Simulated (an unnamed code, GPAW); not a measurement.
**Polarisability and absorbance of two-dimensional CdBrCl (model structure)**

Wanted: the polarisability per area and the absorbance of a CdBrCl (model structure) sheet. The structure is a model built here, which may or may not match a known phase. The cell is first relaxed with the unnamed code.

Program: GPAW 26.7.0. Level of theory: DFT, revPBE, plane-wave PAW (GPAW data sets), scalar-relativistic, RPA, optical limit. Results are calculated unless marked as measured.

### 1. The starting structure

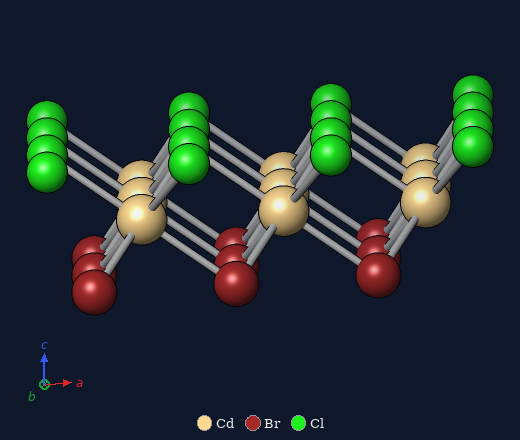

Start, viewed nearly edge on; cadmium orange, bromine red, chlorine green. 3×3×1 cells are drawn. Bonds to atoms that aren't drawn are left out. Some periodic images of atoms are drawn too.

The cell holds 3 atoms: 1 Cd, 1 Br and 1 Cl. Cell: a = 3.783 Å, b = 3.783 Å, c = 29.761 Å, α = 90.0°, β = 90.0°, γ = 60.0°. The Br of the upper face replaced by Cl in a single layer of CdBr2. Vacuum lies along c. The height across the vacuum is the one that the program set for its solve, not the one typed.

### 2. Relaxation

The structure was built or cut out here, so it is relaxed before any spectrum is computed.

This step: DFT, revPBE, plane-wave PAW, default files, scalar-relativistic, relaxation (unnamed code).

Contents of input.yaml:

```yaml
crystal:
  lattice:
    - [3.7833593773, 0.0, 0.0]
    - [1.8916796886, 3.2764853324, 0.0]
    - [0.0, 0.0, 19.11166667]
  atoms:
    - { symbol: Cd, position: [0.6666666667, 0.6666666667, 0.5] }
    - { symbol: Br, position: [0.3333333333, 0.3333333333, 0.42202686] }
    - { symbol: Cl, position: [0.0, 0.0, 0.57797314] }
  periodic: [true, true, false]
kpoints:
  mp_grid: { grid: [7, 7, 1] }
scf:
  occupations: { method: fermi_dirac, width: 0.05 }
hamiltonian:
  xc: revpbe
output:
  forces: true
  stress: true
  write_density: true
  write_potential: true
  elf: true
  volumetric_format: npy
relax:
  f_tol: 0.02
  max_steps: 50
  cell: {}
```

The run is started by

```bash
$ dft run input.yaml --threads 1 --pin off --max-ram 4096MiB --backend cpu --events-out ev --progress --plain --runs-dir out
```

Numbers of over 12 decimals in the logs are rounded to 6 here.

Log:

```text
Warning: crystal.periodic: the lattice vector that does not repeat stood 0.000° off the slab's normal, 19.112 Å along it as the deck builds it. The run solves the slab on a vector along the normal, 29.761 Å long, with every atom where it was (on the deck's vector they left 16.13 Å outside them, and the widest stretch free of ions among them is 1.49 Å). A fractional position that the run reports is one of the run's ce [...]
crystal.periodic: the lattice vector that does not repeat stood 0.000° off the slab's normal, 19.112 Å along it as the deck builds it. The run solves the slab on a vector along the normal, 29.761 Å long, with every atom where it was (on the deck's vector they left 16.13 Å outside them, and the widest stretch free of ions among them is 1.49 Å). A fractional position that the run reports is one of the run's cell, which [...]
Engine: dft, aarch64-unknown-linux-gnu
Pseudopotentials: kind: paw
Pseudopotential: Cd, paw, valence charge 20, recommended cutoff 420 eV (normal), Cd.paw
Pseudopotential: Br, paw, valence charge 7, recommended cutoff 420 eV (normal), Br.paw
Pseudopotential: Cl, paw, valence charge 7, recommended cutoff 420 eV (normal), Cl.paw
Functional definition: revPBE
  parameter kappa = 1.245
  parameter beta = 0.066725
  exchange = pbe_x(kappa = kappa, mu = beta*pi^2/3)
  correlation = pbe_c(beta = beta)
Crystal: 3 atoms, lattice volume = 368.918 Å³
Basis set: ecut = 420 eV, 7239 PW (Γ), exchange–correlation on 54×54×400 points (8 copies of the dense FFT grid, shifted against one another)
Bands: 21, of which v1, the nominal top of the filled ones, is band 17 counted from 1 (16 counted from 0)
Symmetry: 6 space group operations
Space group: P3m1 (ITA 156), of the structure as read, at distance tolerance 7.2e-5 Å
k-points: 8 of 49 (time reversal used)
Non-local potential: Cd, projectors of the file, l = 0: 3, l = 1: 2, l = 2: 2, l = 3: 1
Non-local potential: Br, projectors of the file, l = 0: 2, l = 1: 2, l = 2: 2
Non-local potential: Cl, projectors of the file, l = 0: 2, l = 1: 2, l = 2: 2
PAW form: soft (Blöchl's): semilocal exchange-correlation on the pseudo side does not see the compensation charge
PAW frozen core: Cd, regenerated for the run's functional, and the local potential with it (the file was generated under x = pbe(κ = 0.804, μ = 0.219515), c = pbe(β = 0.066725))
PAW frozen core: Br, regenerated for the run's functional, and the local potential with it (the file was generated under x = pbe(κ = 0.804, μ = 0.219515), c = pbe(β = 0.066725))
PAW frozen core: Cl, regenerated for the run's functional, and the local potential with it (the file was generated under x = pbe(κ = 0.804, μ = 0.219515), c = pbe(β = 0.066725))
PAW one-centre angular grid: Cd, 590 points (default); XC on 64 Gauss nodes
PAW one-centre angular grid: Br, 110 points (default); XC on 64 Gauss nodes
PAW one-centre angular grid: Cl, 110 points (default); XC on 64 Gauss nodes
Initial density: superposition of atomic densities (neutral atoms: chi_scale 0, normalization atom), corrected by the library's trained network
Initial wavefunctions: pseudopotential atomic-orbital guess
Functional: x = revpbe(κ = 1.245, μ = 0.219515), c = pbe(β = 0.066725)
SCF iter   1: F=—  HF=-12132.907167 eV  |F-HF|=—  |Δ(HF+E_count)|=         —  Δρ=1.12e-3  dr2=8.92e-3  ethr=1.77e-3  ⟨swp⟩=15.5  Hψ=1470  notcnv=0
preconditioner: auto → none  [insulator: Δε(μ)=4.014 eV  Ē_g=12.468 eV  σ=0.050 eV  W_gap=1.00  n_scr=16 (ndim 8)  ℏωp=9.9 eV  f_vac=0.780  D(μ)=0.00/eV (n_scr^D=0)  ε∞_Penn≈1.6]
SCF iter   2: F=—  HF=-12132.910585 eV  |F-HF|=—  |Δ(HF+E_count)|=   3.42e-3  Δρ=7.21e-4  dr2=1.07e-2  ethr=2.62e-5  ⟨swp⟩=3.5  Hψ=528  notcnv=0
SCF iter   3: F=—  HF=-12132.908707 eV  |F-HF|=—  |Δ(HF+E_count)|=   1.88e-3  Δρ=3.01e-4  dr2=6.52e-4  ethr=2.62e-5  ⟨swp⟩=4.2  Hψ=363  notcnv=0  defer=1
SCF iter   4: F=—  HF=-12132.908732 eV  |F-HF|=—  |Δ(HF+E_count)|=   2.43e-5  Δρ=1.38e-4  dr2=5.03e-5  ethr=1.92e-6  ⟨swp⟩=4.1  Hψ=409  notcnv=0
SCF iter   5: F=—  HF=-12132.908801 eV  |F-HF|=—  |Δ(HF+E_count)|=   6.97e-5  Δρ=5.39e-5  dr2=1.04e-5  ethr=1.48e-7  ⟨swp⟩=3.5  Hψ=439  notcnv=0
SCF iter   6: F=—  HF=-12132.908807 eV  |F-HF|=—  |Δ(HF+E_count)|=   5.41e-6  Δρ=1.54e-5  dr2=1.17e-6  ethr=3.06e-8  ⟨swp⟩=2.6  Hψ=299  notcnv=0
SCF iter   7: F=—  HF=-12132.908807 eV  |F-HF|=—  |Δ(HF+E_count)|=   2.54e-7  Δρ=4.74e-6  dr2=1.25e-7  ethr=3.43e-9  ⟨swp⟩=2.9  Hψ=339  notcnv=0
SCF iter   8: F=-12132.908807 eV  HF=-12132.908807 eV  |F-HF|=5.73e-9  |Δ(HF+E_count)|=   2.50e-8  Δρ=1.69e-6  dr2=9.57e-9  ethr=2.94e-10  ⟨swp⟩=13.6  Hψ=1536  notcnv=0
SCF 1 converged in 8 iterations: F = -12132.908807 eV  dr2 = 9.57e-9
  greatest PAW one-centre occupation: 1.000 electrons in one spin orbital (limit 2), on the Cd atom at site 0 (counted from 0), in its partial waves of l = 0
relax step   1: F+E_penalty+E_count = -12132.90880696 eV  Δ(F+E_penalty+E_count) = +0.000e0 eV  max|allowed force component| = 1.439e0 eV/Å  Δτ_max = 0.0000 Å  P = +5.483 N/m  Ω = 368.918 Å³  fix = [c, alpha, beta]  reactions: c +0.000 N/m  (8 SCF iters, dr2 threshold 1.00e-7 eV, accepted)
Crystal: 3 atoms, lattice volume = 382.303 Å³
Basis set: ecut = 420 eV, 7443 PW (Γ), exchange–correlation on 54×54×400 points (8 copies of the dense FFT grid, shifted against one another)
Initial density: handed on by an earlier stage of this run
Initial wavefunctions: those handed on with the density
iter 1 solved again at ethr=5.60e-4 eV; its pass at ethr=3.10e-3 eV (dr2=1.91e-1 eV) is discarded
SCF iter   1: F=—  HF=-12133.173853 eV  |F-HF|=—  |Δ(HF+E_count)|=         —  Δρ=3.02e-3  dr2=1.91e-1  ethr=5.60e-4  ⟨swp⟩=2.0  Hψ=1216  notcnv=0
preconditioner: auto → none  [insulator: Δε(μ)=3.441 eV  Ē_g=11.928 eV  σ=0.050 eV  W_gap=1.00  n_scr=16 (ndim 8)  ℏωp=9.7 eV  f_vac=0.771  D(μ)=0.00/eV (n_scr^D=0)  ε∞_Penn≈1.7]
SCF iter   2: F=—  HF=-12133.203663 eV  |F-HF|=—  |Δ(HF+E_count)|=   2.98e-2  Δρ=3.87e-3  dr2=3.95e-1  ethr=5.60e-4  ⟨swp⟩=5.4  Hψ=616  notcnv=0
SCF iter   3: F=—  HF=-12133.134582 eV  |F-HF|=—  |Δ(HF+E_count)|=   6.91e-2  Δρ=1.62e-3  dr2=2.11e-2  ethr=5.60e-4  ⟨swp⟩=3.9  Hψ=350  notcnv=0
SCF iter   4: F=—  HF=-12133.132214 eV  |F-HF|=—  |Δ(HF+E_count)|=   2.37e-3  Δρ=4.33e-4  dr2=7.73e-4  ethr=6.19e-5  ⟨swp⟩=2.9  Hψ=333  notcnv=0
SCF iter   5: F=—  HF=-12133.132091 eV  |F-HF|=—  |Δ(HF+E_count)|=   1.22e-4  Δρ=1.74e-4  dr2=9.45e-5  ethr=2.27e-6  ⟨swp⟩=3.1  Hψ=334  notcnv=0
SCF iter   6: F=—  HF=-12133.132128 eV  |F-HF|=—  |Δ(HF+E_count)|=   3.62e-5  Δρ=1.08e-4  dr2=1.11e-4  ethr=2.78e-7  ⟨swp⟩=3.1  Hψ=364  notcnv=0
[...]
SCF iter   3: F=—  HF=-12133.207454 eV  |F-HF|=—  |Δ(HF+E_count)|=   1.08e-3  Δρ=4.95e-4  dr2=2.57e-3  ethr=2.15e-5  ⟨swp⟩=2.6  Hψ=295  notcnv=0
SCF iter   4: F=—  HF=-12133.207158 eV  |F-HF|=—  |Δ(HF+E_count)|=   2.96e-4  Δρ=2.64e-4  dr2=4.84e-4  ethr=7.54e-6  ⟨swp⟩=2.2  Hψ=260  notcnv=0
SCF iter   5: F=—  HF=-12133.207088 eV  |F-HF|=—  |Δ(HF+E_count)|=   7.01e-5  Δρ=1.09e-4  dr2=4.50e-5  ethr=1.42e-6  ⟨swp⟩=2.4  Hψ=268  notcnv=0
SCF iter   6: F=—  HF=-12133.207080 eV  |F-HF|=—  |Δ(HF+E_count)|=   8.01e-6  Δρ=2.76e-5  dr2=2.54e-6  ethr=1.32e-7  ⟨swp⟩=2.4  Hψ=272  notcnv=0
SCF iter   7: F=-12133.207081 eV  HF=-12133.207081 eV  |F-HF|=1.93e-9  |Δ(HF+E_count)|=   5.54e-7  Δρ=3.82e-6  dr2=6.56e-8  ethr=8.82e-10  ⟨swp⟩=12.4  Hψ=1825  notcnv=0
SCF 3 converged in 7 iterations: F = -12133.207081 eV  dr2 = 6.56e-8
relax step   3: F+E_penalty+E_count = -12133.20708070 eV  Δ(F+E_penalty+E_count) = -7.498e-2 eV  max|allowed force component| = 1.716e-1 eV/Å  Δτ_max = 0.0955 Å  P = +0.898 N/m  Ω = 402.259 Å³  energy of the carried Pulay correction = -1.224e-3 eV  fix = [c, alpha, beta]  reactions: c +0.000 N/m  (7 SCF iters, dr2 threshold 3.00e-7 eV, accepted)
[...]
relax step   4: F+E_penalty+E_count = -12133.22673676 eV  Δ(F+E_penalty+E_count) = -1.966e-2 eV  max|allowed force component| = 3.497e-2 eV/Å  Δτ_max = 0.0531 Å  P = +0.228 N/m  Ω = 418.577 Å³  energy of the carried Pulay correction = -1.775e-3 eV  fix = [c, alpha, beta]  reactions: c +0.000 N/m  (7 SCF iters, dr2 threshold 3.00e-7 eV, accepted)
[...]
relax step   5: F+E_penalty+E_count = -12133.22746118 eV  Δ(F+E_penalty+E_count) = -7.244e-4 eV  max|allowed force component| = 1.175e-2 eV/Å  Δτ_max = 0.0051 Å  P = +0.037 N/m  Ω = 422.073 Å³  energy of the carried Pulay correction = -1.890e-3 eV  fix = [c, alpha, beta]  reactions: c +0.000 N/m  (5 SCF iters, dr2 threshold 7.74e-8 eV, accepted)
Basis set: ecut = 420 eV, 8271 PW (Γ), exchange–correlation on 60×60×400 points (8 copies of the dense FFT grid, shifted against one another)
Initial wavefunctions: pseudopotential atomic-orbital guess (no wavefunctions were taken with the density)
iter 1 solved again at ethr=2.05e-6 eV; its pass at ethr=3.10e-3 eV (dr2=6.98e-4 eV) is discarded
SCF iter   1: F=—  HF=-12133.228726 eV  |F-HF|=—  |Δ(HF+E_count)|=         —  Δρ=8.26e-5  dr2=4.66e-6  ethr=2.05e-6  ⟨swp⟩=4.4  Hψ=1952  notcnv=0
eigensolver tolerance schedule: the retry pair's looser diagonalisation over-reported the residual by 148.80 of it (diagonalisation noise at 0.11 of the residual, at the tolerance the schedule requests for it); recorded, not acted on — ethr = c·dr2/N_el stays at c = 1.0e-1
preconditioner: auto → Resta (q_TF=auto, 1.793 Å⁻¹)  ε∞=1.6  [insulator: Δε(μ)=3.327 eV  Ē_g=11.955 eV  σ=0.050 eV  W_gap=1.00  n_scr=22 (ndim 8)  ℏωp=9.2 eV  f_vac=0.783  D(μ)=0.00/eV (n_scr^D=0)  ε∞_Penn≈1.6  vacuum switching on, ρ_ref=1.0e-2 e/Å³]
SCF iter   2: F=—  HF=-12133.228858 eV  |F-HF|=—  |Δ(HF+E_count)|=   1.32e-4  Δρ=3.81e-5  dr2=1.16e-6  ethr=1.37e-8  ⟨swp⟩=3.0  Hψ=369  notcnv=0
SCF iter   3: F=—  HF=-12133.228893 eV  |F-HF|=—  |Δ(HF+E_count)|=   3.50e-5  Δρ=1.13e-5  dr2=1.61e-7  ethr=3.41e-9  ⟨swp⟩=3.0  Hψ=314  notcnv=0
SCF iter   4: F=—  HF=-12133.228898 eV  |F-HF|=—  |Δ(HF+E_count)|=   4.99e-6  Δρ=1.62e-6  dr2=6.28e-9  ethr=4.75e-10  ⟨swp⟩=2.6  Hψ=342  notcnv=0
SCF iter   5: F=—  HF=-12133.228898 eV  |F-HF|=—  |Δ(HF+E_count)|=   1.95e-7  Δρ=6.28e-7  dr2=8.96e-10  ethr=1.85e-11  ⟨swp⟩=2.9  Hψ=326  notcnv=0
SCF iter   6: F=—  HF=-12133.228898 eV  |F-HF|=—  |Δ(HF+E_count)|=   3.27e-8  Δρ=2.36e-7  dr2=5.20e-10  ethr=2.63e-12  ⟨swp⟩=2.2  Hψ=281  notcnv=0
SCF iter   7: F=-12133.228898 eV  HF=-12133.228898 eV  |F-HF|=9.09e-11  |Δ(HF+E_count)|=   4.30e-9  Δρ=5.69e-8  dr2=8.37e-12  ethr=1.00e-12  ⟨swp⟩=12.8  Hψ=1387  notcnv=0
SCF 6 converged in 7 iterations: F = -12133.228898 eV  dr2 = 8.37e-12
relax step   6: F+E_penalty+E_count = -12133.22889819 eV  Δ(F+E_penalty+E_count) = -1.437e-3 eV  max|allowed force component| = 1.159e-2 eV/Å  Δτ_max = 0.0000 Å  P = +0.038 N/m  Ω = 422.073 Å³  fix = [c, alpha, beta]  reactions: c +0.000 N/m  stress off target by 3.75e-2 N/m on what of the cell is left free  SCF on the basis re-selected at this cell (its energy is not comparable with the rows above)  (7 SCF iters)
basis re-selected at this cell: Δ(F+E_penalty+E_count) = -1.437e-3 eV, ΔP = +0.000 N/m vs the last step (what re-selecting the basis moved, of the pressure what is left beyond the Pulay correction that the steps carried, after the strain that the cell walked since its last selection, with what the two solves' SCF thresholds leave and, on support functions, any second-order correction that the steps lacked; it is no measure of the basis error at this ecutwfc). The dense FFT grid was sized anew with the basis: this SCF ran on 30×30×200 points, the steps before it on 27×27×200, so part of this shift can come from that change (see relax.cell in the input reference). [rest of the remark cut]
WARN: The output density's exchange-correlation potential varies sharply where the density is thin. Do not read a vacuum level from v_tot or v_xc, or from such a field of the output density. On a cell that repeats whose density bears no net charge and no dipole along the vacuum's axis use v_es (v_loc + v_h of the components); under efield.dipole_correction with no amplitude use v_es + v_field, which holds any externa [...]
SCF converged after 7 iterations
Free energy (F): -12133.228898 eV
Harris-Foulkes:  -12133.228898 eV  (|F-HF|=9.09e-11)
Internal energy: -12133.228898 eV  (E = F + TS)
E sigma→0 (E₀):  -12133.228898 eV
Fermi energy:    -5.724040 eV
--- Per-component energies (eV) ---
  E_band       = -957.399111
  E_kinetic    = 797.080305
  E_local      = -49932.312443  (includes V_loc(G=0)·N_el)
  E_nonlocal   = 132.460734
  E_hartree    = 24520.431628
  E_xc         = -547.476715
  E_vxc        = -444.491363  (∫ρ·V_xc dr)
  E_paw        = -7003.398333  (= ΣΔE_a)
  E_vpaw       = -550.999630  (= ΣTr[D̂ρ^β])
  E_aug_tail   = 0.000103  (compensation charges beyond the density's cutoff)
  E_ewald      = 19900.140099
  E_core_change = -0.154277  (= ΣΔE_core)
  E_smearing   = -0.000000  (= −TS)
  E_closure    = -0.000000  (closes the sum)
  Σ components = -12133.228898   (vs F -12133.228898, Δ=0.00e0)
--- Forces (eV/Å), atoms counted from 1 ---
  atom   1  Cd     0.00000000     0.00000000     0.00690004
  atom   2  Br     0.00000000     0.00000000    -0.01159165
  atom   3  Cl    -0.00000000    -0.00000000     0.00469220
  max |Σ_I F_I| component: 5.83e-7 eV/Å
--- 2D stress c σ (N/m, compression-positive) ---
        0.037548       0.000000      -0.000000
        0.000000       0.037548       0.000000
       -0.000000       0.000000       0.000000
  P = ½ c Tr σ = 0.0375 N/m
--- Band table (eV; the first three rows and the last of 8) ---
  k-point 0: bands = [... 13 lower, -8.2587, -8.0999, -7.4288, -7.4288, -4.1013, -1.7038 (-1.7038°), -0.4177, -0.2179]
  k-point 1: bands = [... 13 lower, -8.3779, -8.0375, -7.8505, -7.4758, -3.6656, -1.1403 (-1.1403°), -0.3289, -0.0537]
  k-point 2: bands = [... 13 lower, -8.6539, -8.4714, -7.8709, -7.5557, -3.2292, -0.9012 (-0.9012°), 0.3071, 0.6103]
  k-point 7: bands = [... 13 lower, -9.3929, -8.8923, -7.9582, -7.7238, -2.9412, 0.3735, 0.4846, 1.4425]
  ° read free of the cell's end (the report's vacuum.weakly_bound_levels)
--- Relaxed structure (5 steps of the walk, 5 accepted, 1 SCFs on fresh bases) ---
  F+E_penalty+E_count = -12133.22889819 eV   max|allowed force component| = 1.159e-2 eV/Å   (the final SCF, on the basis selected at the relaxed cell)
  cell:  # Å, volume = 422.0731 Å³
    - [4.046749, 3.087719692432474e-11, 0]
    - [2.023375, 3.504588, 0]
    - [0, 0, 29.760787]
  atoms:
    - { symbol: Cd, position: [0.666667, 0.666667, 0.323230] }
    - { symbol: Br, position: [0.333333, 0.333333, 0.269593] }
    - { symbol: Cl, position: [-3.62499727412299e-19, 3.624997274123034e-19, 0.370442] }
```

Run time: 42 s. Hardware: 1 thread of Arm Neoverse V1, shared host; peak memory 0.52 GiB.

With the open boundary the program solves in a cell lengthened to 29.8 Å along the normal; volumes below are of that cell.

Step by step:

```csv
step,energy less that of the first step (eV),largest force component (eV/Å),volume (Å³)
1,0.0000,1.4386,368.92
2,-0.2233,0.3843,382.30
3,-0.2983,0.1716,402.26
4,-0.3179,0.0350,418.58
5,-0.3187,0.0117,422.07
6*,-0.3201,0.0116,422.07
```

Relaxation steps marked * repeat the geometry before them on a plane-wave basis chosen anew for their cell, so energy and pressure can jump there.

Forces are held to the 6 operations that the run works with; a distortion that breaks them can't arise in this run.

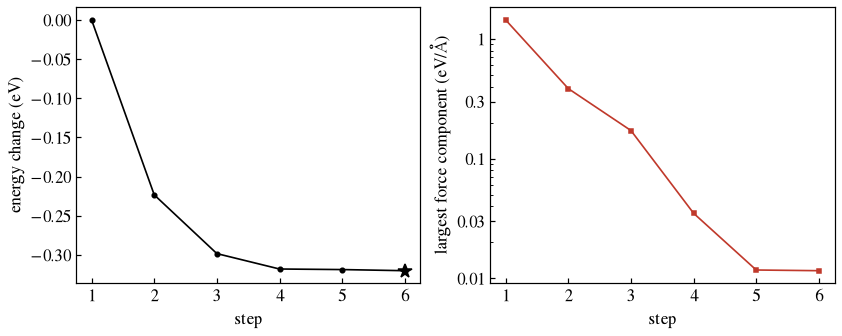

Energy and largest force along the relaxation. Stars mark steps on a basis chosen anew.

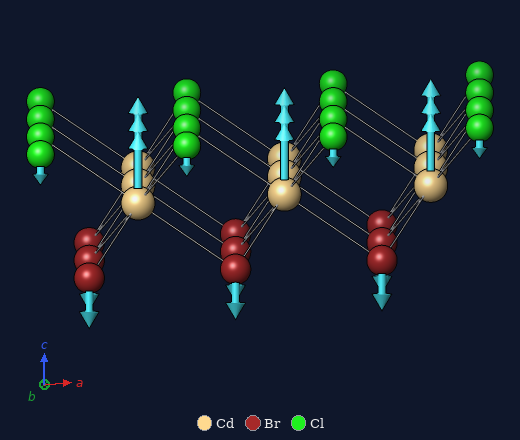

Displacements in the relaxation, exaggerated, measured against the changing cell; the longest in the cell stands for 0.06 Å. Bonds to atoms that aren't drawn are left out. 3×3×1 cells are drawn. Some periodic images of atoms are drawn too.

```csv
cell as run,before,after,change
a (Å),3.783,4.047,+7.0 %
b (Å),3.783,4.047,+7.0 %
```

The atoms that moved most (Å, along periodic axes as changes of fractional coordinates times the final cell, across vacuum about the mean position):

```
atom     dx     dy      dz  length
 Cd1  0.000  0.000   0.064   0.064
 Br2  0.000  0.000  -0.042   0.042
 Cl3  0.000  0.000  -0.021   0.021
```

The relaxed structure:

```
Cd Br Cl
1.0
     4.04675    0.00000    0.00000
     2.02337    3.50459    0.00000
     0.00000    0.00000   29.76079
Cd Br Cl
1 1 1
Direct
  0.66667 0.66667 0.32323
  0.33333 0.33333 0.26959
  0.00000 0.00000 0.37044
```

The relaxation ends with a largest force component of 0.012 eV/Å.

(Part 1 of 2 ends here.)

[Machine, clock and banner lines and Python warnings are left out of the logs.]

[Logs are printed without paths, hosts, clocks, repeated set-up lines and the standing remarks that a program may print on its own settings, such as how far it seeks lower states.]

[Hosts, paths, dates, database ids (printed as entryN), source tags and the programs' standing remarks are cut or masked in the printed files.]
